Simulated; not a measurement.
# MoH+ (triplet): trial inputs and their diagnosis

3 inputs are run for MoH+ (triplet) as typed; the log has to tell whether the result can be used and what must change.

Program: an electronic-structure code, Gaussian basis. Level of theory: the settings change from run to run. These are calculated values, not measurements.

7 further runs of the same task are left out: 2 for a known fault of the program, 2 that didn't finish, 3 set aside as unsound or not needed.

## (1) The system

The geometry is a PBE0/def2-TZVP stationary point (not a proven minimum) of the parent state, kept for this charge and spin. No spin-orbit coupling is included. Elements past krypton take def2 core potentials.

2 atoms, charge 1, spin multiplicity 3.

Atoms are counted from 1 here; the program's logs count them from 0.

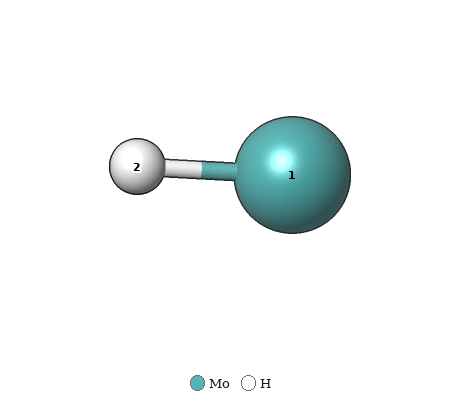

The geometry (molybdenum teal, hydrogen white); atoms are numbered from 1 in the order of the file.

## (2) Input 1

File in.yaml:

```yaml
crystal:
  periodic: [false, false, false]
  atoms:
    - {symbol: Mo, position_ang: [0.000000, 0.000000, 0.000000]}
    - {symbol: H, position_ang: [0.000000, 0.000000, 1.666200]}
basis:
  gaussian: {orbitals: def2-TZVP}
total_charge: 1
magnetization: {spin_polarized: false, initial_magnetization: 2}
correlation: {method: fic_mrcisd_q, electrons: outside_noble_gas, active_space: {window: {electrons: 4, orbitals: 4}, places: [1, 2]}}
```

Command:

```console
$ dft run in.yaml --threads 1 --pin off --events-out ev --progress --plain --max-ram 2393MiB
```

Standard output:

```text
Error: invalid value for `correlation.active_space`: name one of window, places and ras
```

Wall time 0.03 s (1 thread of Arm Neoverse V2, shared host).

What is wrong: The run was refused. The active space is defined twice. Fix: keep one definition.

## (3) Input 2

File in.yaml:

```yaml
crystal:
  periodic: [false, false, false]
  atoms:
    - {symbol: Mo, position_ang: [0.000000, 0.000000, 0.000000]}
    - {symbol: H, position_ang: [0.000000, 0.000000, 1.666200]}
basis:
  gaussian: {orbitals: def2-TZVP}
total_charge: 1
magnetization: {spin_polarized: false, initial_magnetization: 2}
hamiltonian: {xc: pbe0}
correlation: {method: fic_mrcisd_q, electrons: outside_noble_gas, active_space: {window: {electrons: 4, orbitals: 4}}}
accuracy: high
```

Launched as before.

Standard output:

```text
Error: invalid value for `correlation.active_space`: it starts from restricted Hartree–Fock orbitals; set hamiltonian.xc: hf without magnetization.spin_polarized
```

Wall time 0.03 s (1 thread of Arm Neoverse V2, shared host).

**Diagnosis.** The run was refused. An active space is asked on a functional's orbitals. Fix: start from Hartree-Fock.

## (4) Input 3

File in.yaml:

```yaml
crystal:
  periodic: [false, false, false]
  atoms:
    - {symbol: Mo, position_ang: [0.000000, 0.000000, 0.000000]}
    - {symbol: H, position_ang: [0.000000, 0.000000, 1.666200]}
basis:
  gaussian: {orbitals: def2-TZVPP}
total_charge: 1
magnetization: {spin_polarized: false, initial_magnetization: 2}
correlation: {method: ccsdtq, electrons: all}
output: {forces: true}
```

Same command.

Standard output:

```text
Functional definition: HF
  name "HF"
  cite "Fock, Z. Phys. 61, 126 (1930) doi:10.1007/BF01340294"
  parent pbe
  exchange = exact_x
  correlation = 0
827 factors; integrals over basis functions are off by at most 2.3e-7 eV
mean field evaluation 1: about -1840.4445 eV, gradient 2.3e1 eV
mean field evaluation 2: about -1840.4446 eV, gradient 2.3e1 eV
mean field evaluation 4: about -1841.7792 eV, gradient 3.0e0 eV
mean field evaluation 8: about -1841.5742 eV, gradient 4.0e0 eV
mean field evaluation 16: about -1843.6583 eV, gradient 2.5e-3 eV
mean field evaluation 32: about -1844.0002 eV, gradient 8.7e-2 eV
mean field evaluation 64: about -1841.5177 eV, gradient 1.9e-1 eV
mean field evaluation 96: about -1844.0009 eV, gradient 6.1e-2 eV
mean field evaluation 128: about -1843.3928 eV, gradient 2.1e-3 eV
mean field evaluation 160: about -1844.0014 eV, gradient 4.6e-5 eV
mean field evaluation 192: about -1843.6487 eV, gradient 6.6e-1 eV
mean field evaluation 224: about -1843.4672 eV, gradient 8.2e-1 eV
mean field evaluation 256: about -1843.9922 eV, gradient 7.8e-1 eV
mean field evaluation 288: about -1844.0010 eV, gradient 5.3e-2 eV
mean field evaluation 320: about -1843.8294 eV, gradient 5.3e0 eV
mean field evaluation 352: about -1842.6549 eV, gradient 1.2e0 eV
mean field evaluation 384: about -1844.0010 eV, gradient 4.7e-2 eV
mean field evaluation 416: about -1842.5074 eV, gradient 4.1e0 eV
mean field evaluation 448: about -1843.6438 eV, gradient 1.4e-1 eV
mean field evaluation 480: about -1843.5865 eV, gradient 7.6e-1 eV
mean field evaluation 512: about -1843.3669 eV, gradient 2.6e-1 eV
mean field evaluation 544: about -1842.8947 eV, gradient 1.3e0 eV
mean field evaluation 576: about -1842.8661 eV, gradient 1.2e1 eV
mean field evaluation 608: about -1841.7125 eV, gradient 1.7e1 eV
mean field evaluation 640: about -1843.6583 eV, gradient 9.5e-4 eV
mean field evaluation 672: about -1843.6438 eV, gradient 1.5e-3 eV
mean field evaluation 704: about -1839.7581 eV, gradient 9.0e-2 eV
mean field evaluation 736: about -1840.5862 eV, gradient 1.1e1 eV
mean field evaluation 768: about -1840.7328 eV, gradient 5.1e-3 eV
mean field evaluation 800: about -1840.3786 eV, gradient 9.7e0 eV
mean field evaluation 832: about -1844.0014 eV, gradient 1.2e-2 eV
mean field evaluation 864: about -1843.5941 eV, gradient 2.9e-4 eV
mean field evaluation 896: about -1843.5644 eV, gradient 1.3e0 eV
mean field evaluation 928: about -1843.2856 eV, gradient 1.2e0 eV
mean field evaluation 960: about -1842.7744 eV, gradient 6.2e0 eV
mean field evaluation 992: about -1843.3928 eV, gradient 7.6e-5 eV
mean field evaluation 1024: about -1842.9885 eV, gradient 6.7e-4 eV
mean field evaluation 1056: about -1843.3667 eV, gradient 7.4e-4 eV
mean field evaluation 1088: about -1842.8646 eV, gradient 3.1e0 eV
mean field evaluation 1120: about -1842.8271 eV, gradient 3.1e0 eV
mean field evaluation 1152: about -1842.7535 eV, gradient 2.6e0 eV
mean field evaluation 1184: about -1843.3928 eV, gradient 3.2e-3 eV
mean field evaluation 1216: about -1843.1689 eV, gradient 3.1e0 eV
mean field evaluation 1248: about -1843.5941 eV, gradient 6.0e-3 eV
mean field evaluation 1280: about -1843.6438 eV, gradient 1.9e-3 eV
mean field evaluation 1312: about -1843.3667 eV, gradient 6.2e-4 eV
mean field evaluation 1344: about -1843.3667 eV, gradient 1.5e-3 eV
mean field evaluation 1376: about -1842.9882 eV, gradient 6.4e-2 eV
mean field evaluation 1408: about -1842.4896 eV, gradient 5.7e-3 eV
mean field evaluation 1440: about -1840.3793 eV, gradient 1.3e1 eV
mean field evaluation 1472: about -1841.5179 eV, gradient 1.9e-4 eV
mean field evaluation 1504: about -1844.0013 eV, gradient 8.2e-2 eV
mean field evaluation 1536: about -1844.0014 eV, gradient 5.7e-3 eV
mean field evaluation 1568: about -1843.5578 eV, gradient 2.0e0 eV
mean field evaluation 1600: about -1843.3055 eV, gradient 2.4e0 eV
mean field evaluation 1632: about -1843.6378 eV, gradient 4.1e-1 eV
mean field evaluation 1664: about -1843.6438 eV, gradient 1.1e-3 eV
mean field evaluation 1696: about -1842.4894 eV, gradient 1.5e-1 eV
mean field evaluation 1728: about -1843.3324 eV, gradient 6.4e-1 eV
mean field evaluation 1760: about -1843.3578 eV, gradient 5.2e-1 eV
mean field evaluation 1792: about -1841.2495 eV, gradient 9.9e-1 eV
mean field evaluation 1824: about -1841.2438 eV, gradient 9.2e0 eV
mean field evaluation 1856: about -1844.0014 eV, gradient 2.5e-2 eV
mean field evaluation 1888: about -1843.3004 eV, gradient 9.3e-1 eV
mean field evaluation 1920: about -1843.6558 eV, gradient 2.6e-1 eV
mean field evaluation 1952: about -1844.0013 eV, gradient 9.3e-2 eV
mean field evaluation 1984: about -1839.9108 eV, gradient 1.8e1 eV
mean field evaluation 2016: about -1839.8137 eV, gradient 1.6e1 eV
mean field evaluation 2048: about -1842.5665 eV, gradient 1.9e0 eV
mean field evaluation 2080: about -1843.3667 eV, gradient 2.1e-3 eV
mean field evaluation 2112: about -1842.1421 eV, gradient 2.2e-1 eV
mean field evaluation 2144: about -1840.2286 eV, gradient 1.2e1 eV
mean field evaluation 2176: about -1842.8856 eV, gradient 5.6e0 eV
mean field evaluation 2208: about -1843.2392 eV, gradient 1.9e0 eV
mean field evaluation 2240: about -1843.5326 eV, gradient 2.0e0 eV
mean field evaluation 2272: about -1840.1034 eV, gradient 1.7e1 eV
mean field evaluation 2304: about -1842.9885 eV, gradient 1.3e-2 eV
mean field evaluation 2336: about -1842.7060 eV, gradient 4.7e-1 eV
mean field evaluation 2368: about -1842.4896 eV, gradient 2.8e-3 eV
mean field evaluation 2400: about -1842.1597 eV, gradient 4.4e0 eV
mean field evaluation 2432: about -1841.7365 eV, gradient 1.3e1 eV
mean field evaluation 2464: about -1841.5311 eV, gradient 1.1e1 eV
mean field evaluation 2496: about -1844.0014 eV, gradient 3.8e-2 eV
mean field evaluation 2528: about -1843.6438 eV, gradient 3.0e-3 eV
mean field evaluation 2560: about -1843.3685 eV, gradient 4.7e-1 eV
mean field evaluation 2592: about -1840.1137 eV, gradient 1.6e1 eV
mean field evaluation 2624: about -1843.6413 eV, gradient 2.8e-1 eV
mean field evaluation 2656: about -1843.3556 eV, gradient 6.8e-1 eV
mean field evaluation 2688: about -1841.8129 eV, gradient 1.3e1 eV
mean field evaluation 2720: about -1842.4896 eV, gradient 1.4e-3 eV
mean field evaluation 2752: about -1840.4461 eV, gradient 4.3e-1 eV
mean field evaluation 2784: about -1841.3933 eV, gradient 8.4e0 eV
mean field evaluation 2816: about -1841.1883 eV, gradient 7.0e0 eV
mean field evaluation 2848: about -1843.3667 eV, gradient 1.3e-2 eV
mean field evaluation 2880: about -1843.6438 eV, gradient 1.2e-3 eV
mean field evaluation 2912: about -1843.5796 eV, gradient 8.7e-1 eV
mean field evaluation 2944: about -1843.2694 eV, gradient 9.5e-1 eV
mean field evaluation 2976: about -1843.6545 eV, gradient 3.3e-1 eV
mean field evaluation 3008: about -1843.6348 eV, gradient 5.6e-1 eV
mean field evaluation 3040: about -1842.5169 eV, gradient 2.6e-1 eV
mean field evaluation 3072: about -1842.6673 eV, gradient 1.5e0 eV
mean field evaluation 3104: about -1842.4896 eV, gradient 5.0e-4 eV
mean field evaluation 3136: about -1842.2705 eV, gradient 6.2e-1 eV
mean field evaluation 3168: about -1842.5406 eV, gradient 9.5e-2 eV
mean field evaluation 3200: about -1843.6583 eV, gradient 1.9e-3 eV
mean field evaluation 3232: about -1843.3629 eV, gradient 4.9e-1 eV
mean field evaluation 3264: about -1843.3685 eV, gradient 8.8e-2 eV
mean field evaluation 3296: about -1843.6438 eV, gradient 2.1e-2 eV
mean field evaluation 3328: about -1843.3801 eV, gradient 2.0e0 eV
mean field evaluation 3360: about -1843.3928 eV, gradient 1.4e-3 eV
mean field evaluation 3392: about -1843.3285 eV, gradient 1.8e0 eV
mean field evaluation 3424: about -1840.9859 eV, gradient 1.4e1 eV
mean field evaluation 3456: about -1841.1483 eV, gradient 3.9e-4 eV
mean field evaluation 3488: about -1843.6446 eV, gradient 1.2e-1 eV
mean field -1844.00138368 eV, -67.7658009413 hartree, gradient 6.4e-10 eV, S^2 2.000000; 38 other end points of the search recorded, 0 dependent functions left out
mean field evaluation 3520: about -1841.8580 eV, gradient 1.5e0 eV
mean field evaluation 3552: about -1845.0421 eV, gradient 4.2e-4 eV
mean field evaluation 3584: about -1841.6844 eV, gradient 9.2e-1 eV
mean field evaluation 3616: about -1841.6887 eV, gradient 2.3e-1 eV
mean field evaluation 3648: about -1844.8309 eV, gradient 8.0e-1 eV
mean field evaluation 3680: about -1845.0339 eV, gradient 5.6e-1 eV
mean field evaluation 3712: about -1845.0408 eV, gradient 5.7e-2 eV
mean field evaluation 3744: about -1845.0110 eV, gradient 8.8e-1 eV
mean field evaluation 3776: about -1844.1762 eV, gradient 1.4e-1 eV
mean field evaluation 3808: about -1844.7242 eV, gradient 7.6e-1 eV
mean field evaluation 3840: about -1843.4273 eV, gradient 8.7e-1 eV
mean field evaluation 3872: about -1843.3859 eV, gradient 2.1e-1 eV
determinant -1844.00138368 eV, -67.7658009413 hartree, with singles and doubles -1854.81380653 eV, -68.1631501519 hartree
determinant -1843.65827194 eV, -67.7531918174 hartree, with singles and doubles -1854.50332649 eV, -68.1517402209 hartree
determinant -1843.64382106 eV, -67.7526607575 hartree, with singles and doubles -1854.51315880 eV, -68.1521015516 hartree
determinant -1843.59413191 eV, -67.7508347149 hartree, with singles and doubles -1854.46971412 eV, -68.1505049891 hartree
determinant -1843.39284628 eV, -67.7434376041 hartree, with singles and doubles -1854.31216967 eV, -68.1447153375 hartree
determinant -1843.36674584 eV, -67.7424784308 hartree, with singles and doubles -1854.34599209 eV, -68.1459582883 hartree
determinant -1842.98851919 eV, -67.7285788577 hartree, with singles and doubles -1853.81243330 eV, -68.1263503647 hartree
determinant -1842.66669762 eV, -67.7167521333 hartree, with singles and doubles -1853.66081297 eV, -68.1207784202 hartree
determinant -1842.54119747 eV, -67.7121400878 hartree, with singles and doubles -1853.42475703 eV, -68.1121035244 hartree
determinant -1842.48964991 eV, -67.7102457499 hartree, with singles and doubles -1853.51032307 eV, -68.1152480185 hartree
determinant -1842.25299230 eV, -67.7015487431 hartree, with singles and doubles -1852.98808140 eV, -68.0960559911 hartree
determinant -1842.14193739 eV, -67.6974675504 hartree, with singles and doubles -1853.24799283 eV, -68.1056075598 hartree
determinant -1841.51791377 eV, -67.6745351055 hartree, with singles and doubles -1852.83205967 eV, -68.0903222980 hartree
determinant -1841.14833756 eV, -67.6609534302 hartree, with singles and doubles -1852.72706177 eV, -68.0864636965 hartree
determinant -1840.78936822 eV, -67.6477615504 hartree, with singles and doubles -1851.22223342 eV, -68.0311622746 hartree
determinant -1840.73275832 eV, -67.6456811748 hartree, with singles and doubles -1851.12788387 eV, -68.0276949927 hartree
determinant -1844.00138368 eV, -67.7658009413 hartree, with singles and doubles -1854.79066339 eV, -68.1622996572 hartree
determinant -1843.65827194 eV, -67.7531918174 hartree, with singles and doubles -1854.48995584 eV, -68.1512488588 hartree
determinant -1843.64382106 eV, -67.7526607575 hartree, with singles and doubles -1854.49896287 eV, -68.1515798611 hartree
determinant -1843.59413191 eV, -67.7508347149 hartree, with singles and doubles -1854.45728745 eV, -68.1500483176 hartree
determinant -1843.39284628 eV, -67.7434376041 hartree, with singles and doubles -1854.30834418 eV, -68.1445747532 hartree
determinant -1843.36674584 eV, -67.7424784308 hartree, with singles and doubles -1854.32630891 eV, -68.1452349447 hartree
unrestricted determinant -1845.04211809 eV, -67.8040472253 hartree, S^2 3.0261
reference -1844.00138368 eV, -67.7658009413 hartree; 8, 6 occupied and 62, 64 virtual orbitals, 827 factors
```

Wall time 99 s (1 thread of Arm Neoverse V2, shared host).

Diagnosis: The run was cut at its time limit. The job is too large for the time given. Cure: a smaller basis or space, or a lower level; a longer limit helps only where the log shows it near its end.

## (5) How the runs ended

| input | level | ended | cause | time |
| --- | --- | --- | --- | --- |
| 1 | MRCISD+Q(4,4)/def2-TZVP | refused | the active space is defined twice | 0.03 s |
| 2 | MRCISD+Q(4,4)/def2-TZVP | refused | an active space is asked on a functional's orbitals | 0.03 s |
| 3 | CCSDTQ on ROHF/def2-TZVPP | cut at its time limit | the job is too large for the time given | 99 s |

2 refused, 1 cut at its time limit.
